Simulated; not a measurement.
# Cu: phonon dispersion

Copper (Cu) in the cubic space group Fm3̄m; a = 3.673 Å. The plot shows phonons computed with RPBE by density-functional perturbation theory on 4 × 4 × 4 wavevectors (a plane-wave cutoff of 420 eV and 24 × 24 × 24 k-points), at the computed lattice constants. The density of states is smoothed a little.

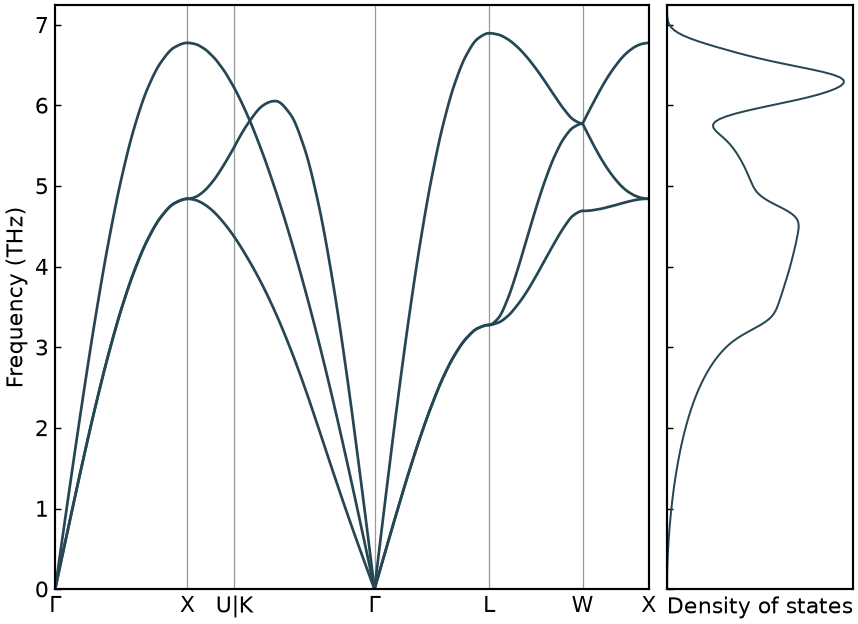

One atom in the primitive cell leaves just the three acoustic branches. The highest frequency on these lines is 6.90 THz, at L. The slopes of the acoustic branches next to Γ give speeds of sound towards X of 2.8 km/s for the two transverse waves and 4.2 km/s for the longitudinal one.

| point | frequencies (THz) |
| --- | --- |
| Γ | 0.00 (3×) |
| X | 4.84 (2×), 6.78 |
| U, K | 4.37, 5.48, 6.22 |
| L | 3.28 (2×), 6.90 |
| W | 4.69, 5.77 (2×) |

Measured cost: 5.2 min on 4 threads of Arm Neoverse V2, shared host (DFPT phonons, RPBE, Cu, 1 atom, k-mesh 24×24×24, cutoff 420 eV, q-mesh 4×4×4).
